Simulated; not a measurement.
# Geometry relaxation, with input and output: ScCuH3 (part 1 of 2)

ScCuH3 (Pm-3m, 5 atoms in the cell), computed with DFT PBE, scalar-relativistic, plane waves, PAW, no spin polarisation.

The structure derives from an entry of the Crystallography Open Database. It belongs to a series of runs on one base structure; here: 3 H put on empty site 1 of 1 host cells, relaxed.

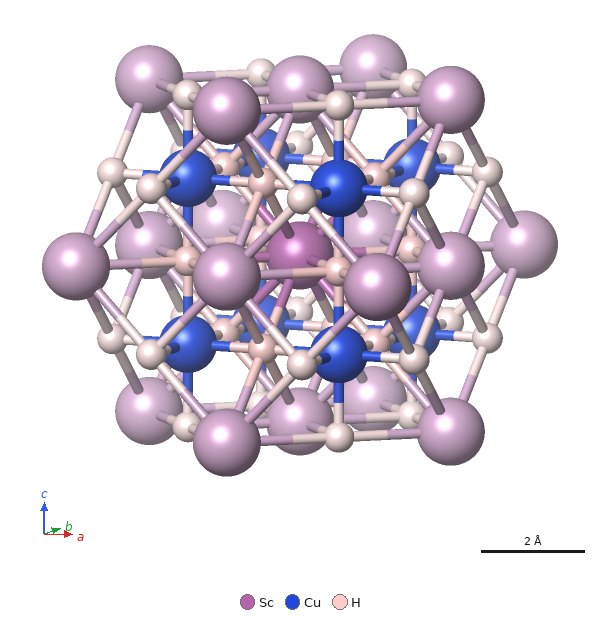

Fig. 1: The structure as given in the input (ball-and-stick view of the cell of the calculation, seen slightly off an axis; neighbours outside the cell are drawn fainter).

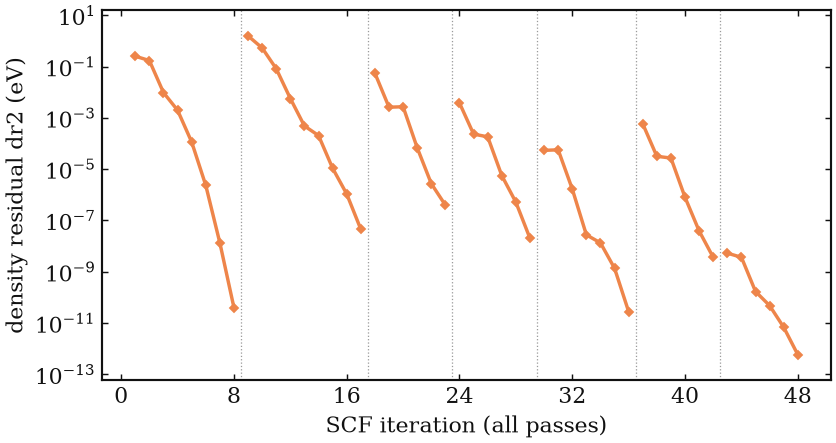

Fig. 2: Convergence of the self-consistent field: density residual dr2 against the SCF iteration. The dotted lines part the SCF passes of the relaxation: geometry steps, rejected trials and re-solves on a re-selected basis. The 7 passes take 6 to 9 iterations each, 48 in all.

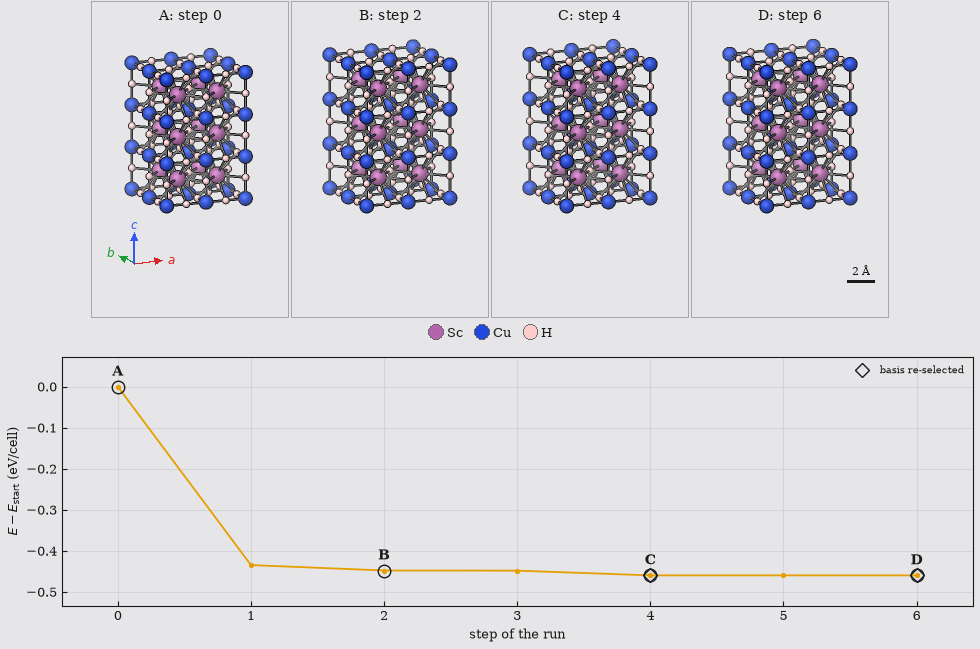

Fig. 3: Frames of the relaxation (ball-and-stick view of the cell of the calculation, repeated 2 × 2 × 3, seen slightly off an axis) above the curves, on which the letters mark them (the first geometry is step 0 here and step 1 in the log).

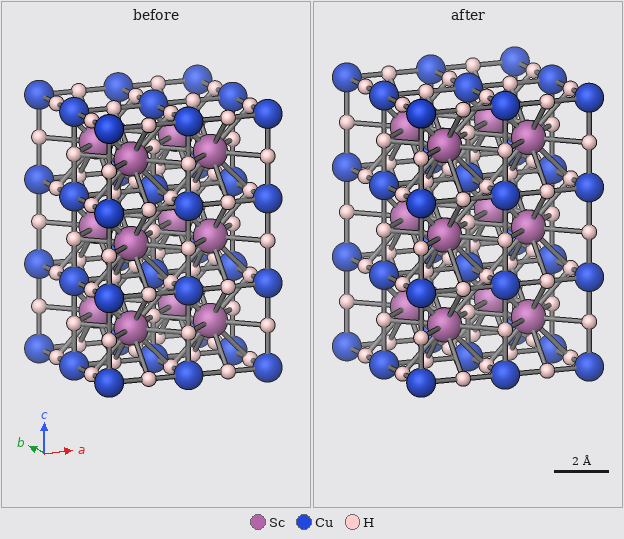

Fig. 4: Before (left) and after (right) the relaxation, at one scale (ball-and-stick view of the cell of the calculation, repeated 2 × 2 × 3, seen slightly off an axis). After 4 geometry steps the energy has fallen by 0.460 eV per cell of the calculation. All forces vanish by symmetry, so only the cell relaxes. Pressure: 25.68 GPa at the start and 0.02 GPa at the end. 1 further SCF at an unchanged geometry re-selected the plane-wave basis for the new cell. The atoms keep their places relative to the cell (all moves are under 0.005 Å). Cell: a = b = c 3.259 → 3.455 Å (+6.0 %). Volume +19.2 %. Among the contacts that change: Sc1–H3 2.304 → 2.443 Å, Cu2–H3 1.629 → 1.727 Å. The space group stays Pm-3m (No. 221). The energy change given includes the shifts at the re-selections in mid-walk, which come without any move. A last SCF at the same geometry on a re-selected plane-wave basis shifts the energy by next to nothing (0.0 meV per cell of the calculation). (Atoms are counted from 1 in the order of the input.)

The input and output of the run follow.

### Input file
```yaml
crystal:
  lattice:
    - [3.258659723, 0.0, 0.0]
    - [0.0, 3.258659723, 0.0]
    - [0.0, 0.0, 3.258659723]
  atoms:
    - { symbol: Sc, position: [0.5, 0.5, 0.5] }
    - { symbol: Cu, position: [0.0, 0.0, 0.0] }
    - { symbol: H, position: [0.0, 0.0, 0.5] }
    - { symbol: H, position: [0.5, 0.0, 0.0] }
    - { symbol: H, position: [0.0, 0.5, 0.0] }
basis:
  ecutwfc: 420
kpoints:
  mp_grid: { grid: [6, 6, 6] }
hamiltonian:
  xc: pbe
scf:
  occupations: { method: gaussian, width: 0.1 }
output:
  forces: true
  stress: true
  eigenvalues: true
relax:
  adjacent_minimum: "off"
  f_tol: 0.0325
  max_steps: 70
  cell: { stress_tol: 0.24 }
```

Command:
```bash
dft run input.yaml --threads 2 --pin off --max-ram 5120MiB --backend cpu --events-out ev --progress --plain --runs-dir out
```

### What the program printed
```
Engine: dft, aarch64-unknown-linux-gnu
Pseudopotentials: kind: paw
Pseudopotential: Sc, paw, valence charge 11, recommended cutoff 420 eV (normal), Sc.paw
Pseudopotential: Cu, paw, valence charge 19, recommended cutoff 420 eV (normal), Cu.paw
Pseudopotential: H, paw, valence charge 1, recommended cutoff 420 eV (normal), H.paw
Functional definition: PBE
  parameter kappa = 0.804
  parameter beta = 0.06672455060314922
  exchange = pbe_x(kappa = kappa, mu = beta*pi^2/3)
  correlation = pbe_c(beta = beta)
Crystal: 5 atoms, lattice volume = 34.603 Å³
Basis set: ecut = 420 eV, 691 PW (Γ), exchange–correlation on 48×48×48 points (8 copies of the dense FFT grid, shifted against one another)
Bands: 22, of which v1, the nominal top of the filled ones, is band 17 counted from 1 (16 counted from 0)
Symmetry: 48 space group operations
Space group: Pm-3m (ITA 221), of the structure as read, at distance tolerance 3.3e-5 Å
k-points: 20 of 216
Non-local potential: Sc, projectors of the file, l = 0: 3, l = 1: 2, l = 2: 3, l = 3: 1
Non-local potential: Cu, projectors of the file, l = 0: 3, l = 1: 2, l = 2: 3, l = 3: 1
Non-local potential: H, projectors of the file, l = 0: 2, l = 1: 1
PAW form: soft (Blöchl's): semilocal exchange-correlation on the pseudo side does not see the compensation charge
PAW one-centre angular grid: Sc, 590 points (default); XC on 64 Gauss nodes
PAW one-centre angular grid: Cu, 590 points (default); XC on 64 Gauss nodes
PAW one-centre angular grid: H, 110 points (default); XC on 64 Gauss nodes
Initial density: superposition of atomic densities (neutral atoms: chi_scale 0, normalization atom), corrected by the library's trained network
Initial wavefunctions: pseudopotential atomic-orbital guess
Functional: x = pbe(κ = 0.804, μ = 0.2195149727645171), c = pbe(β = 0.06672455060314922)
SCF iter   1: F=—  HF=-8808.784327 eV  |F-HF|=—  |Δ(HF+E_count)|=         —  Δρ=2.06e-2  dr2=2.53e-1  ethr=1.77e-3  ⟨swp⟩=3.9  Hψ=1603  notcnv=0
preconditioner: auto → none  [metal: Δε(μ)=0.047 eV  Ē_g=14.255 eV  σ=0.100 eV  W_gap=0.26  n_scr=6 (ndim 8)  ℏωp=30.3 eV  f_vac=0.000  D(μ)=3.09/eV (n_scr^D=32)  sad-step TF]
SCF iter   2: F=—  HF=-8808.765679 eV  |F-HF|=—  |Δ(HF+E_count)|=   1.86e-2  Δρ=1.67e-2  dr2=1.71e-1  ethr=7.68e-4  ⟨swp⟩=2.0  Hψ=653  notcnv=0  defer=9
SCF iter   3: F=—  HF=-8808.731436 eV  |F-HF|=—  |Δ(HF+E_count)|=   3.42e-2  Δρ=6.86e-3  dr2=9.64e-3  ethr=5.18e-4  ⟨swp⟩=2.0  Hψ=579  notcnv=0  defer=12
SCF iter   4: F=—  HF=-8808.727788 eV  |F-HF|=—  |Δ(HF+E_count)|=   3.65e-3  Δρ=3.16e-3  dr2=1.98e-3  ethr=2.92e-5  ⟨swp⟩=2.0  Hψ=920  notcnv=0  defer=16
SCF iter   5: F=—  HF=-8808.727655 eV  |F-HF|=—  |Δ(HF+E_count)|=   1.33e-4  Δρ=8.04e-4  dr2=1.14e-4  ethr=5.99e-6  ⟨swp⟩=1.9  Hψ=535  notcnv=0  defer=16
SCF iter   6: F=—  HF=-8808.727648 eV  |F-HF|=—  |Δ(HF+E_count)|=   6.83e-6  Δρ=1.15e-4  dr2=2.33e-6  ethr=3.47e-7  ⟨swp⟩=2.0  Hψ=520  notcnv=0  defer=16
SCF iter   7: F=—  HF=-8808.727662 eV  |F-HF|=—  |Δ(HF+E_count)|=   1.41e-5  Δρ=9.18e-6  dr2=1.33e-8  ethr=3.03e-10  ⟨swp⟩=5.9  Hψ=1842  notcnv=0
SCF iter   8: F=-8808.727662 eV  HF=-8808.727662 eV  |F-HF|=9.09e-12  |Δ(HF+E_count)|=   2.63e-9  Δρ=5.73e-7  dr2=3.94e-11  ethr=4.02e-11  ⟨swp⟩=2.0  Hψ=1268  notcnv=0
SCF 1 converged in 8 iterations: F = -8808.727662 eV  dr2 = 3.94e-11
  greatest PAW one-centre occupation: 1.000 electrons in one spin orbital (limit 2), on the Cu atom at site 1 (counted from 0), in its partial waves of l = 0
relax step   1: F+E_penalty+E_count = -8808.72766233 eV  Δ(F+E_penalty+E_count) = +0.000e0 eV  max|allowed force component| = 2.656e-28 eV/Å  Δτ_max = 0.0000 Å  P = +25.677 GPa  Ω = 34.603 Å³  (8 SCF iters, dr2 threshold 1.00e-7 eV, accepted)
Crystal: 5 atoms, lattice volume = 39.808 Å³
Basis set: ecut = 420 eV, 751 PW (Γ), exchange–correlation on 48×48×48 points (8 copies of the dense FFT grid, shifted against one another)
Initial density: handed on by an earlier stage of this run
Initial wavefunctions: those handed on with the density
SCF iter   1: F=—  HF=-8809.445461 eV  |F-HF|=—  |Δ(HF+E_count)|=         —  Δρ=6.43e-2  dr2=1.57e0  ethr=3.10e-3  ⟨swp⟩=5.2  Hψ=1868  notcnv=0
preconditioner: auto → Kerker (q_TF=auto, 2.644 Å⁻¹)  [metal: Δε(μ)=0.083 eV  Ē_g=8.298 eV  σ=0.100 eV  W_gap=0.41  n_scr=18 (ndim 8)  ℏωp=24.3 eV  f_vac=0.000  D(μ)=4.66/eV (n_scr^D=80)]
SCF iter   2: F=—  HF=-8809.329884 eV  |F-HF|=—  |Δ(HF+E_count)|=   1.16e-1  Δρ=5.33e-2  dr2=5.30e-1  ethr=3.10e-3  ⟨swp⟩=2.4  Hψ=846  notcnv=0  defer=15
SCF iter   3: F=—  HF=-8809.179507 eV  |F-HF|=—  |Δ(HF+E_count)|=   1.50e-1  Δρ=1.23e-2  dr2=8.19e-2  ethr=1.60e-3  ⟨swp⟩=2.0  Hψ=833  notcnv=0  defer=14
SCF iter   4: F=—  HF=-8809.159407 eV  |F-HF|=—  |Δ(HF+E_count)|=   2.01e-2  Δρ=6.33e-3  dr2=5.67e-3  ethr=2.48e-4  ⟨swp⟩=2.0  Hψ=650  notcnv=0  defer=14
SCF iter   5: F=—  HF=-8809.162216 eV  |F-HF|=—  |Δ(HF+E_count)|=   2.81e-3  Δρ=1.14e-3  dr2=4.82e-4  ethr=1.72e-5  ⟨swp⟩=2.0  Hψ=919  notcnv=0  defer=14
SCF iter   6: F=—  HF=-8809.162127 eV  |F-HF|=—  |Δ(HF+E_count)|=   8.84e-5  Δρ=7.67e-4  dr2=2.04e-4  ethr=1.46e-6  ⟨swp⟩=2.1  Hψ=613  notcnv=0  defer=14
SCF iter   7: F=—  HF=-8809.162087 eV  |F-HF|=—  |Δ(HF+E_count)|=   4.00e-5  Δρ=1.89e-4  dr2=1.08e-5  ethr=6.19e-7  ⟨swp⟩=2.2  Hψ=543  notcnv=0  defer=14
SCF iter   8: F=—  HF=-8809.162085 eV  |F-HF|=—  |Δ(HF+E_count)|=   2.07e-6  Δρ=6.53e-5  dr2=1.07e-6  ethr=3.26e-8  ⟨swp⟩=2.3  Hψ=606  notcnv=0  defer=14
SCF iter   9: F=-8809.162085 eV  HF=-8809.162085 eV  |F-HF|=3.01e-8  |Δ(HF+E_count)|=   1.87e-7  Δρ=1.31e-5  dr2=4.51e-8  ethr=1.52e-9  ⟨swp⟩=6.6  Hψ=1629  notcnv=0
SCF 2 converged in 9 iterations: F = -8809.162085 eV  dr2 = 4.51e-8
relax step   2: F+E_penalty+E_count = -8809.16208486 eV  Δ(F+E_penalty+E_count) = -4.344e-1 eV  max|allowed force component| = 8.559e-30 eV/Å  Δτ_max = 0.0000 Å  P = +3.738 GPa  Ω = 39.808 Å³  energy of the carried Pulay correction = -6.171e-3 eV  (9 SCF iters, dr2 threshold 5.00e-7 eV, accepted)
Crystal: 5 atoms, lattice volume = 40.854 Å³
Basis set: ecut = 420 eV, 799 PW (Γ), exchange–correlation on 48×48×48 points (8 copies of the dense FFT grid, shifted against one another)
iter 1 solved again at ethr=1.64e-4 eV; its pass at ethr=3.10e-3 eV (dr2=5.42e-2 eV) is discarded
SCF iter   1: F=—  HF=-8809.184384 eV  |F-HF|=—  |Δ(HF+E_count)|=         —  Δρ=1.23e-2  dr2=5.48e-2  ethr=1.64e-4  ⟨swp⟩=1.0  Hψ=2177  notcnv=0
preconditioner: auto → Kerker (q_TF=auto, 2.633 Å⁻¹)  [metal: Δε(μ)=0.068 eV  Ē_g=7.535 eV  σ=0.100 eV  W_gap=0.35  n_scr=18 (ndim 8)  ℏωp=24.0 eV  f_vac=0.000  D(μ)=3.94/eV (n_scr^D=56)]
SCF iter   2: F=—  HF=-8809.177292 eV  |F-HF|=—  |Δ(HF+E_count)|=   7.09e-3  Δρ=2.23e-3  dr2=2.59e-3  ethr=1.64e-4  ⟨swp⟩=2.0  Hψ=620  notcnv=0
SCF iter   3: F=—  HF=-8809.175869 eV  |F-HF|=—  |Δ(HF+E_count)|=   1.42e-3  Δρ=2.08e-3  dr2=2.71e-3  ethr=7.84e-6  ⟨swp⟩=2.0  Hψ=748  notcnv=0
SCF iter   4: F=—  HF=-8809.175363 eV  |F-HF|=—  |Δ(HF+E_count)|=   5.07e-4  Δρ=5.47e-4  dr2=6.79e-5  ethr=7.84e-6  ⟨swp⟩=2.0  Hψ=544  notcnv=0
SCF iter   5: F=—  HF=-8809.175349 eV  |F-HF|=—  |Δ(HF+E_count)|=   1.40e-5  Δρ=8.44e-5  dr2=2.71e-6  ethr=2.06e-7  ⟨swp⟩=2.0  Hψ=792  notcnv=0
SCF iter   6: F=-8809.175352 eV  HF=-8809.175352 eV  |F-HF|=4.20e-9  |Δ(HF+E_count)|=   3.05e-6  Δρ=2.76e-5  dr2=3.93e-7  ethr=1.52e-9  ⟨swp⟩=5.5  Hψ=1901  notcnv=0
SCF 3 converged in 6 iterations: F = -8809.175352 eV  dr2 = 3.93e-7
relax step   3: F+E_penalty+E_count = -8809.17535161 eV  Δ(F+E_penalty+E_count) = -1.327e-2 eV  max|allowed force component| = 4.506e-30 eV/Å  Δτ_max = 0.0000 Å  P = +0.736 GPa  Ω = 40.854 Å³  energy of the carried Pulay correction = -7.309e-3 eV  (6 SCF iters, dr2 threshold 5.00e-7 eV, accepted)
Crystal: 5 atoms, lattice volume = 41.131 Å³
iter 1 solved again at ethr=1.24e-5 eV; its pass at ethr=3.10e-3 eV (dr2=4.08e-3 eV) is discarded
SCF iter   1: F=—  HF=-8809.176372 eV  |F-HF|=—  |Δ(HF+E_count)|=         —  Δρ=3.20e-3  dr2=3.79e-3  ethr=1.24e-5  ⟨swp⟩=2.0  Hψ=1858  notcnv=0
preconditioner: auto → Kerker (q_TF=auto, 2.630 Å⁻¹)  [metal: Δε(μ)=0.059 eV  Ē_g=7.398 eV  σ=0.100 eV  W_gap=0.31  n_scr=18 (ndim 8)  ℏωp=23.9 eV  f_vac=0.000  D(μ)=3.86/eV (n_scr^D=56)]
SCF iter   2: F=—  HF=-8809.175873 eV  |F-HF|=—  |Δ(HF+E_count)|=   4.99e-4  Δρ=5.75e-4  dr2=2.32e-4  ethr=1.15e-5  ⟨swp⟩=2.0  Hψ=523  notcnv=0
SCF iter   3: F=—  HF=-8809.175711 eV  |F-HF|=—  |Δ(HF+E_count)|=   1.62e-4  Δρ=5.37e-4  dr2=1.82e-4  ethr=7.04e-7  ⟨swp⟩=2.1  Hψ=600  notcnv=0
SCF iter   4: F=—  HF=-8809.175680 eV  |F-HF|=—  |Δ(HF+E_count)|=   3.09e-5  Δρ=1.62e-4  dr2=5.62e-6  ethr=5.50e-7  ⟨swp⟩=2.1  Hψ=550  notcnv=0
SCF iter   5: F=—  HF=-8809.175683 eV  |F-HF|=—  |Δ(HF+E_count)|=   2.86e-6  Δρ=3.78e-5  dr2=5.12e-7  ethr=1.70e-8  ⟨swp⟩=2.0  Hψ=765  notcnv=0
SCF iter   6: F=-8809.175683 eV  HF=-8809.175683 eV  |F-HF|=7.00e-9  |Δ(HF+E_count)|=   6.06e-9  Δρ=5.78e-6  dr2=2.00e-8  ethr=1.52e-9  ⟨swp⟩=5.0  Hψ=1791  notcnv=0
SCF 4 converged in 6 iterations: F = -8809.175683 eV  dr2 = 2.00e-8
relax step   4: F+E_penalty+E_count = -8809.17568276 eV  Δ(F+E_penalty+E_count) = -3.311e-4 eV  max|allowed force component| = 1.334e-29 eV/Å  Δτ_max = 0.0000 Å  P = -0.005 GPa  Ω = 41.131 Å³  energy of the carried Pulay correction = -7.606e-3 eV  (6 SCF iters, dr2 threshold 5.00e-7 eV, accepted)
Initial wavefunctions: pseudopotential atomic-orbital guess (no wavefunctions were taken with the density)
iter 1 solved again at ethr=1.85e-7 eV; its pass at ethr=3.10e-3 eV (dr2=6.12e-5 eV) is discarded
```

Cost: the PBE cell relaxation behind this (5 atoms in its input) took 4.4 s (wall time) on 2 threads of Arm Neoverse V2, with a peak memory of 0.33 GiB. The machine was shared with other jobs. The program was a development build.
